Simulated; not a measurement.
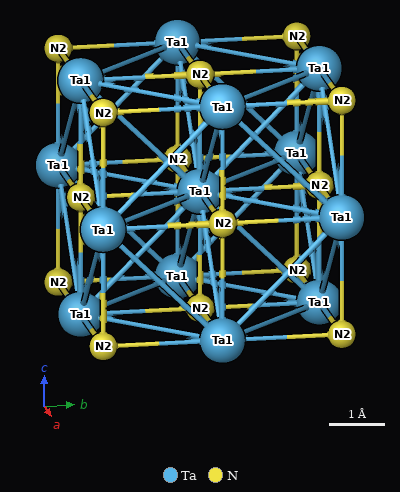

**Figure 1.** The input geometry (ball-and-stick view of the cell 4 times as large as that of the calculation, set on its symmetry axes, seen slightly off an axis; atoms are numbered from 1 in the order of the input).

**Geometry relaxation, with input and output: TaN (part 1 of 2)**

TaN (2 atoms in the cell), computed with DFT PBE, scalar-relativistic, plane waves, PAW, no spin polarisation.

The structure derives from an entry of the Crystallography Open Database. It belongs to a series of runs on one base structure; here: relaxed at 20 GPa. Figures and captions count atoms from 1; the log counts them from 0 in places.

Log:
```
Engine: dft, x86_64-unknown-linux-gnu
Pseudopotentials: kind: paw
Pseudopotential: Ta, paw, valence charge 13, recommended cutoff 420 eV (normal), Ta.paw
Pseudopotential: N, paw, valence charge 5, recommended cutoff 420 eV (normal), N.paw
Functional definition: PBE
  parameter kappa = 0.804
  parameter beta = 0.06672455060314922
  exchange = pbe_x(kappa = kappa, mu = beta*pi^2/3)
  correlation = pbe_c(beta = beta)
Crystal: 2 atoms, lattice volume = 21.564 Å³
Basis set: ecut = 420 eV, 411 PW (Γ), exchange–correlation on 48×48×48 points (8 copies of the dense FFT grid, shifted against one another)
Bands: 13, of which v1, the nominal top of the filled ones, is band 9 counted from 1 (8 counted from 0)
Symmetry: 48 space group operations
Space group: Fm-3m (ITA 225), of the structure as read, at distance tolerance 2.8e-5 Å
k-points: 145 of 4096
Non-local potential: Ta, projectors of the file, l = 0: 3, l = 1: 2, l = 2: 2, l = 3: 1
Non-local potential: N, projectors of the file, l = 0: 2, l = 1: 2, l = 2: 1
PAW form: soft (Blöchl's): semilocal exchange-correlation on the pseudo side does not see the compensation charge
PAW one-centre angular grid: Ta, 590 points (default); XC on 64 Gauss nodes
PAW one-centre angular grid: N, 110 points (default); XC on 64 Gauss nodes
Initial density: superposition of atomic densities (neutral atoms: chi_scale 0, normalization atom), corrected by the library's trained network
Initial wavefunctions: pseudopotential atomic-orbital guess
Functional: x = pbe(κ = 0.804, μ = 0.2195149727645171), c = pbe(β = 0.06672455060314922)
SCF iter   1: F=—  HF=-10317.948665 eV  |F-HF|=—  |Δ(HF+E_count)|=         —  Δρ=1.77e-3  dr2=3.78e-4  ethr=1.77e-3  ⟨swp⟩=5.1  Hψ=21751  notcnv=0  defer=43
automatic band count: the SCF goes on with 17 bands, as 13 were too few: the levels above may hold too much charge
preconditioner: auto → none  [metal: Δε(μ)=0.014 eV  Ē_g=15.382 eV  σ=0.150 eV  W_gap=0.02  n_scr=8 (ndim 8)  ℏωp=25.3 eV  f_vac=0.000  D(μ)=0.86/eV (n_scr^D=8)  sad-step TF]
SCF iter   2: F=—  HF=-10317.948196 eV  |F-HF|=—  |Δ(HF+E_count)|=   4.69e-4  Δρ=1.02e-3  dr2=1.30e-4  ethr=2.10e-6  ⟨swp⟩=2.2  Hψ=4368  notcnv=0  defer=41
SCF iter   3: F=—  HF=-10317.948303 eV  |F-HF|=—  |Δ(HF+E_count)|=   1.07e-4  Δρ=2.84e-4  dr2=1.45e-5  ethr=7.24e-7  ⟨swp⟩=2.2  Hψ=3096  notcnv=0  defer=41
SCF iter   4: F=—  HF=-10317.948296 eV  |F-HF|=—  |Δ(HF+E_count)|=   7.35e-6  Δρ=1.62e-4  dr2=4.24e-6  ethr=8.04e-8  ⟨swp⟩=1.0  Hψ=2328  notcnv=0  defer=41
iter 5 did not close the SCF: its close was put off for the readings that it lacked (scf_convergence_deferred on its scf_iter line)
SCF iter   5: F=-10317.948295 eV  HF=-10317.948296 eV  |F-HF|=2.38e-8  |Δ(HF+E_count)|=   5.22e-7  Δρ=1.93e-5  dr2=4.25e-8  ethr=2.36e-8  ⟨swp⟩=1.7  Hψ=2708  notcnv=0  defer=41
SCF iter   6: F=-10317.948295 eV  HF=-10317.948296 eV  |F-HF|=1.85e-8  |Δ(HF+E_count)|=   1.90e-9  Δρ=1.50e-5  dr2=2.61e-8  ethr=2.36e-10  ⟨swp⟩=7.7  Hψ=13101  notcnv=0
SCF 1 converged in 6 iterations: F = -10317.948295 eV  dr2 = 2.61e-8
  greatest PAW one-centre occupation: 0.999 electrons in one spin orbital (limit 2), on the Ta atom at site 0 (counted from 0), in its partial waves of l = 0
relax step   1: F+E_penalty+E_count = -10317.94829548 eV  Δ(F+E_penalty+E_count) = +0.000e0 eV  max|allowed force component| = 1.042e-29 eV/Å  Δτ_max = 0.0000 Å  P = +0.003 GPa  Ω = 21.564 Å³  (6 SCF iters, dr2 threshold 1.00e-7 eV, accepted)
Crystal: 2 atoms, lattice volume = 19.760 Å³
Basis set: ecut = 420 eV, 387 PW (Γ), exchange–correlation on 48×48×48 points (8 copies of the dense FFT grid, shifted against one another)
Bands: 17, of which v1, the nominal top of the filled ones, is band 9 counted from 1 (8 counted from 0)
Initial density: handed on by an earlier stage of this run
Initial wavefunctions: those handed on with the density
iter 1 solved again at ethr=2.48e-4 eV; its pass at ethr=3.10e-3 eV (dr2=4.46e-2 eV) is discarded
SCF iter   1: F=—  HF=-10317.782088 eV  |F-HF|=—  |Δ(HF+E_count)|=         —  Δρ=1.54e-2  dr2=4.46e-2  ethr=2.48e-4  ⟨swp⟩=1.2  Hψ=16407  notcnv=0
preconditioner: auto → none  [metal: Δε(μ)=0.019 eV  Ē_g=16.574 eV  σ=0.150 eV  W_gap=0.03  n_scr=8 (ndim 8)  ℏωp=26.4 eV  f_vac=0.000  D(μ)=0.78/eV (n_scr^D=8)]
SCF iter   2: F=—  HF=-10317.772668 eV  |F-HF|=—  |Δ(HF+E_count)|=   9.42e-3  Δρ=5.81e-3  dr2=7.40e-3  ethr=2.48e-4  ⟨swp⟩=1.0  Hψ=2465  notcnv=0
SCF iter   3: F=—  HF=-10317.770956 eV  |F-HF|=—  |Δ(HF+E_count)|=   1.71e-3  Δρ=7.50e-4  dr2=9.92e-5  ethr=4.11e-5  ⟨swp⟩=1.0  Hψ=2473  notcnv=0
SCF iter   4: F=—  HF=-10317.770938 eV  |F-HF|=—  |Δ(HF+E_count)|=   1.78e-5  Δρ=9.24e-5  dr2=1.23e-6  ethr=5.51e-7  ⟨swp⟩=1.3  Hψ=2648  notcnv=0
iter 5 did not close the SCF: its close was put off for the readings that it lacked (scf_convergence_deferred on its scf_iter line)
SCF iter   5: F=-10317.770938 eV  HF=-10317.770938 eV  |F-HF|=8.38e-9  |Δ(HF+E_count)|=   3.41e-8  Δρ=1.69e-5  dr2=3.42e-8  ethr=6.83e-9  ⟨swp⟩=2.4  Hψ=3317  notcnv=0
SCF iter   6: F=-10317.770938 eV  HF=-10317.770938 eV  |F-HF|=9.59e-10  |Δ(HF+E_count)|=   4.35e-9  Δρ=2.96e-6  dr2=1.21e-9  ethr=1.90e-10  ⟨swp⟩=5.4  Hψ=11789  notcnv=0
SCF 2 converged in 6 iterations: F = -10317.770938 eV  dr2 = 1.21e-9
relax step   2: F+E_penalty+E_count = -10317.77093810 eV  Δ(F+E_penalty+E_count) = +1.774e-1 eV  max|allowed force component| = 4.832e-30 eV/Å  Δτ_max = 0.0000 Å  P = +35.152 GPa  Ω = 19.760 Å³  energy of the carried Pulay correction = +5.829e-3 eV  (6 SCF iters, dr2 threshold 2.00e-7 eV, accepted)
Crystal: 2 atoms, lattice volume = 20.499 Å³
iter 1 solved again at ethr=5.61e-5 eV; its pass at ethr=3.10e-3 eV (dr2=1.01e-2 eV) is discarded
SCF iter   1: F=—  HF=-10317.894271 eV  |F-HF|=—  |Δ(HF+E_count)|=         —  Δρ=7.01e-3  dr2=9.83e-3  ethr=5.61e-5  ⟨swp⟩=1.3  Hψ=14371  notcnv=0
preconditioner: auto → none  [metal: Δε(μ)=0.014 eV  Ē_g=16.006 eV  σ=0.150 eV  W_gap=0.02  n_scr=8 (ndim 8)  ℏωp=25.9 eV  f_vac=0.000  D(μ)=0.81/eV (n_scr^D=8)]
SCF iter   2: F=—  HF=-10317.892258 eV  |F-HF|=—  |Δ(HF+E_count)|=   2.01e-3  Δρ=2.74e-3  dr2=1.74e-3  ethr=5.46e-5  ⟨swp⟩=1.0  Hψ=2465  notcnv=0
SCF iter   3: F=—  HF=-10317.891868 eV  |F-HF|=—  |Δ(HF+E_count)|=   3.91e-4  Δρ=3.37e-4  dr2=2.04e-5  ethr=9.69e-6  ⟨swp⟩=1.1  Hψ=2529  notcnv=0
SCF iter   4: F=—  HF=-10317.891866 eV  |F-HF|=—  |Δ(HF+E_count)|=   1.88e-6  Δρ=4.88e-5  dr2=3.80e-7  ethr=1.13e-7  ⟨swp⟩=1.7  Hψ=2842  notcnv=0
iter 5 did not close the SCF: its close was put off for the readings that it lacked (scf_convergence_deferred on its scf_iter line)
SCF iter   5: F=-10317.891866 eV  HF=-10317.891866 eV  |F-HF|=8.24e-10  |Δ(HF+E_count)|=   8.21e-9  Δρ=5.73e-6  dr2=3.65e-9  ethr=2.11e-9  ⟨swp⟩=2.4  Hψ=3289  notcnv=0
SCF iter   6: F=-10317.891866 eV  HF=-10317.891866 eV  |F-HF|=1.22e-10  |Δ(HF+E_count)|=   1.49e-9  Δρ=1.00e-6  dr2=1.56e-10  ethr=2.03e-11  ⟨swp⟩=4.9  Hψ=10903  notcnv=0
SCF 3 converged in 6 iterations: F = -10317.891866 eV  dr2 = 1.56e-10
relax step   3: F+E_penalty+E_count = -10317.89186564 eV  Δ(F+E_penalty+E_count) = -1.209e-1 eV  max|allowed force component| = 1.315e-29 eV/Å  Δτ_max = 0.0000 Å  P = +18.820 GPa  Ω = 20.499 Å³  energy of the carried Pulay correction = +3.380e-3 eV  (6 SCF iters, dr2 threshold 2.00e-7 eV, accepted)
Crystal: 2 atoms, lattice volume = 20.444 Å³
iter 1 solved again at ethr=2.78e-7 eV; its pass at ethr=3.10e-3 eV (dr2=5.01e-5 eV) is discarded
SCF iter   1: F=—  HF=-10317.885375 eV  |F-HF|=—  |Δ(HF+E_count)|=         —  Δρ=4.92e-4  dr2=4.83e-5  ethr=2.78e-7  ⟨swp⟩=2.7  Hψ=13172  notcnv=0
preconditioner: auto → none  [metal: Δε(μ)=0.009 eV  Ē_g=16.064 eV  σ=0.150 eV  W_gap=0.02  n_scr=8 (ndim 8)  ℏωp=26.0 eV  f_vac=0.000  D(μ)=0.81/eV (n_scr^D=8)]
SCF iter   2: F=—  HF=-10317.885363 eV  |F-HF|=—  |Δ(HF+E_count)|=   1.22e-5  Δρ=1.83e-4  dr2=7.84e-6  ethr=2.68e-7  ⟨swp⟩=1.0  Hψ=2468  notcnv=0
iter 3 did not close the SCF: its close was put off for the readings that it lacked (scf_convergence_deferred on its scf_iter line)
SCF iter   3: F=-10317.885361 eV  HF=-10317.885361 eV  |F-HF|=1.33e-7  |Δ(HF+E_count)|=   1.98e-6  Δρ=2.98e-5  dr2=1.90e-7  ethr=4.35e-8  ⟨swp⟩=1.0  Hψ=2479  notcnv=0
iter 4 did not close the SCF: its close was put off for the readings that it lacked (scf_convergence_deferred on its scf_iter line)
SCF iter   4: F=-10317.885361 eV  HF=-10317.885361 eV  |F-HF|=1.42e-9  |Δ(HF+E_count)|=   4.90e-8  Δρ=4.26e-6  dr2=3.01e-9  ethr=1.06e-9  ⟨swp⟩=1.6  Hψ=2698  notcnv=0
iter 5 did not close the SCF: its close was put off for the readings that it lacked (scf_convergence_deferred on its scf_iter line)
SCF iter   5: F=-10317.885361 eV  HF=-10317.885361 eV  |F-HF|=0.00e0  |Δ(HF+E_count)|=   1.02e-9  Δρ=9.53e-7  dr2=1.06e-10  ethr=1.67e-11  ⟨swp⟩=2.1  Hψ=3706  notcnv=0
SCF iter   6: F=-10317.885361 eV  HF=-10317.885361 eV  |F-HF|=1.82e-12  |Δ(HF+E_count)|=  4.00e-11  Δρ=1.88e-7  dr2=4.62e-12  ethr=1.00e-12  ⟨swp⟩=4.0  Hψ=9425  notcnv=0
SCF 4 converged in 6 iterations: F = -10317.885361 eV  dr2 = 4.62e-12
relax step   4: F+E_penalty+E_count = -10317.88536059 eV  Δ(F+E_penalty+E_count) = +6.505e-3 eV  max|allowed force component| = 1.246e-29 eV/Å  Δτ_max = 0.0000 Å  P = +19.939 GPa  Ω = 20.444 Å³  energy of the carried Pulay correction = +3.560e-3 eV  (6 SCF iters, dr2 threshold 2.00e-7 eV, accepted)
Crystal: 2 atoms, lattice volume = 20.441 Å³
iter 1 solved again at ethr=8.54e-10 eV; its pass at ethr=3.10e-3 eV (dr2=1.54e-7 eV) is discarded
SCF iter   1: F=—  HF=-10317.884998 eV  |F-HF|=—  |Δ(HF+E_count)|=         —  Δρ=2.73e-5  dr2=1.48e-7  ethr=8.54e-10  ⟨swp⟩=2.7  Hψ=13180  notcnv=0
preconditioner: auto → none  [metal: Δε(μ)=0.009 eV  Ē_g=16.064 eV  σ=0.150 eV  W_gap=0.01  n_scr=8 (ndim 8)  ℏωp=26.0 eV  f_vac=0.000  D(μ)=0.81/eV (n_scr^D=8)]
SCF iter   2: F=—  HF=-10317.884996 eV  |F-HF|=—  |Δ(HF+E_count)|=   2.32e-6  Δρ=9.92e-6  dr2=2.32e-8  ethr=8.23e-10  ⟨swp⟩=1.0  Hψ=2472  notcnv=0
iter 3 did not close the SCF: its close was put off for the readings that it lacked (scf_convergence_deferred on its scf_iter line)
SCF iter   3: F=-10317.884996 eV  HF=-10317.884996 eV  |F-HF|=4.35e-10  |Δ(HF+E_count)|=   5.93e-9  Δρ=1.71e-6  dr2=6.25e-10  ethr=1.29e-10  ⟨swp⟩=1.0  Hψ=2488  notcnv=0
iter 4 did not close the SCF: its close was put off for the readings that it lacked (scf_convergence_deferred on its scf_iter line)
SCF iter   4: F=-10317.884996 eV  HF=-10317.884996 eV  |F-HF|=7.28e-12  |Δ(HF+E_count)|=  1.58e-10  Δρ=2.48e-7  dr2=9.74e-12  ethr=3.47e-12  ⟨swp⟩=1.8  Hψ=2755  notcnv=0
iter 5 did not close the SCF: its close was put off for the readings that it lacked (scf_convergence_deferred on its scf_iter line)
SCF iter   5: F=-10317.884996 eV  HF=-10317.884996 eV  |F-HF|=5.46e-12  |Δ(HF+E_count)|=  5.46e-12  Δρ=5.26e-8  dr2=3.54e-13  ethr=1.00e-12  ⟨swp⟩=1.0  Hψ=2468  notcnv=0
iter 6 did not close the SCF: its close was put off for the readings that it lacked (scf_convergence_deferred on its scf_iter line)
SCF iter   6: F=-10317.884996 eV  HF=-10317.884996 eV  |F-HF|=0.00e0  |Δ(HF+E_count)|=  1.82e-12  Δρ=1.44e-8  dr2=4.87e-14  ethr=1.00e-12  ⟨swp⟩=1.0  Hψ=2465  notcnv=0
SCF iter   7: F=-10317.884996 eV  HF=-10317.884996 eV  |F-HF|=1.82e-12  |Δ(HF+E_count)|=  1.82e-12  Δρ=7.33e-10  dr2=7.47e-17  ethr=1.00e-12  ⟨swp⟩=3.0  Hψ=7722  notcnv=0
SCF 5 converged in 7 iterations: F = -10317.884996 eV  dr2 = 7.47e-17
relax step   5: F+E_penalty+E_count = -10317.88499603 eV  Δ(F+E_penalty+E_count) = +3.646e-4 eV  max|allowed force component| = 4.651e-30 eV/Å  Δτ_max = 0.0000 Å  P = +20.000 GPa  Ω = 20.441 Å³  energy of the carried Pulay correction = +3.570e-3 eV  (7 SCF iters, accepted)
Initial wavefunctions: pseudopotential atomic-orbital guess (no wavefunctions were taken with the density)
iter 1 solved again at ethr=3.91e-8 eV; its pass at ethr=3.10e-3 eV (dr2=7.04e-6 eV) is discarded
SCF iter   1: F=—  HF=-10317.882263 eV  |F-HF|=—  |Δ(HF+E_count)|=         —  Δρ=2.70e-4  dr2=2.22e-6  ethr=3.91e-8  ⟨swp⟩=3.3  Hψ=18874  notcnv=0
SCF iter   2: F=—  HF=-10317.882264 eV  |F-HF|=—  |Δ(HF+E_count)|=   9.48e-7  Δρ=1.29e-4  dr2=4.03e-7  ethr=1.23e-8  ⟨swp⟩=2.4  Hψ=3100  notcnv=0
SCF iter   3: F=—  HF=-10317.882265 eV  |F-HF|=—  |Δ(HF+E_count)|=   1.03e-6  Δρ=1.19e-5  dr2=4.87e-9  ethr=2.24e-9  ⟨swp⟩=2.0  Hψ=3190  notcnv=0
SCF iter   4: F=—  HF=-10317.882265 eV  |F-HF|=—  |Δ(HF+E_count)|=   1.08e-8  Δρ=6.57e-7  dr2=5.41e-11  ethr=2.71e-11  ⟨swp⟩=2.0  Hψ=3180  notcnv=0
iter 5 did not close the SCF: its close was put off for the readings that it lacked (scf_convergence_deferred on its scf_iter line)
SCF iter   5: F=-10317.882265 eV  HF=-10317.882265 eV  |F-HF|=3.64e-12  |Δ(HF+E_count)|=  7.28e-12  Δρ=1.53e-7  dr2=2.18e-12  ethr=1.00e-12  ⟨swp⟩=2.0  Hψ=3098  notcnv=0
SCF iter   6: F=-10317.882265 eV  HF=-10317.882265 eV  |F-HF|=7.28e-12  |Δ(HF+E_count)|=  3.64e-12  Δρ=9.19e-9  dr2=1.96e-14  ethr=1.00e-12  ⟨swp⟩=3.4  Hψ=8217  notcnv=0
SCF 6 converged in 6 iterations: F = -10317.882265 eV  dr2 = 1.96e-14
relax step   6: F+E_penalty+E_count = -10317.88226530 eV  Δ(F+E_penalty+E_count) = +2.731e-3 eV  max|allowed force component| = 1.045e-29 eV/Å  Δτ_max = 0.0000 Å  P = +19.769 GPa  Ω = 20.441 Å³  stress off target by 2.31e-1 GPa  SCF on the basis re-selected at this cell (its energy is not comparable with the rows above)  (6 SCF iters)
basis re-selected at this cell: Δ(F+E_penalty+E_count) = +2.731e-3 eV, ΔP = -0.232 GPa vs the last step (what re-selecting the basis moved, of the pressure what is left beyond the Pulay correction that the steps carried, after the strain that the cell walked since its last selection, with what the two solves' SCF thresholds leave and, on support functions, any second-order correction that the steps lacked; it is no measure of the basis error at this ecutwfc). This SCF's stress stands 2.31e-1 GPa from its target on what of the cell is left free (relax.cell.stress_tol is 2.00e-2 GPa) and its largest allowed force component is 1.05e-29 eV/Å (relax.f_tol is 1.00e-3 eV/Å): not within both, so this SCF does not close the relaxation
Crystal: 2 atoms, lattice volume = 20.430 Å³
iter 1 solved again at ethr=1.20e-8 eV; its pass at ethr=3.10e-3 eV (dr2=2.16e-6 eV) is discarded
SCF iter   1: F=—  HF=-10317.880898 eV  |F-HF|=—  |Δ(HF+E_count)|=         —  Δρ=1.02e-4  dr2=2.08e-6  ethr=1.20e-8  ⟨swp⟩=2.7  Hψ=13165  notcnv=0
preconditioner: auto → none  [metal: Δε(μ)=0.009 eV  Ē_g=16.072 eV  σ=0.150 eV  W_gap=0.02  n_scr=8 (ndim 8)  ℏωp=26.0 eV  f_vac=0.000  D(μ)=0.81/eV (n_scr^D=8)]
SCF iter   2: F=—  HF=-10317.880895 eV  |F-HF|=—  |Δ(HF+E_count)|=   2.64e-6  Δρ=3.78e-5  dr2=3.36e-7  ethr=1.16e-8  ⟨swp⟩=1.0  Hψ=2468  notcnv=0
iter 3 did not close the SCF: its close was put off for the readings that it lacked (scf_convergence_deferred on its scf_iter line)
SCF iter   3: F=-10317.880895 eV  HF=-10317.880895 eV  |F-HF|=5.73e-9  |Δ(HF+E_count)|=   8.49e-8  Δρ=6.20e-6  dr2=8.21e-9  ethr=1.87e-9  ⟨swp⟩=1.0  Hψ=2489  notcnv=0
iter 4 did not close the SCF: its close was put off for the readings that it lacked (scf_convergence_deferred on its scf_iter line)
SCF iter   4: F=-10317.880895 eV  HF=-10317.880895 eV  |F-HF|=6.00e-11  |Δ(HF+E_count)|=   2.11e-9  Δρ=8.89e-7  dr2=1.30e-10  ethr=4.56e-11  ⟨swp⟩=1.6  Hψ=2695  notcnv=0
iter 5 did not close the SCF: its close was put off for the readings that it lacked (scf_convergence_deferred on its scf_iter line)
SCF iter   5: F=-10317.880895 eV  HF=-10317.880895 eV  |F-HF|=3.64e-12  |Δ(HF+E_count)|=  4.00e-11  Δρ=1.97e-7  dr2=4.62e-12  ethr=1.00e-12  ⟨swp⟩=2.2  Hψ=3661  notcnv=0
SCF iter   6: F=-10317.880895 eV  HF=-10317.880895 eV  |F-HF|=9.09e-12  |Δ(HF+E_count)|=  3.64e-12  Δρ=3.93e-8  dr2=2.04e-13  ethr=1.00e-12  ⟨swp⟩=4.0  Hψ=8761  notcnv=0
SCF 7 converged in 6 iterations: F = -10317.880895 eV  dr2 = 2.04e-13
```

The PBE cell relaxation behind this (2 atoms in its input) needed 11 s of wall time on one thread of AMD EPYC 9R45 (Zen 5), with a peak memory of 0.43 GiB. Launch command: `dft run input.yaml --threads 1 --pin off --max-ram 3072MiB --backend cpu --events-out ev --progress --plain --runs-dir out`. The host was shared, so the time is rough. The program was a development build.
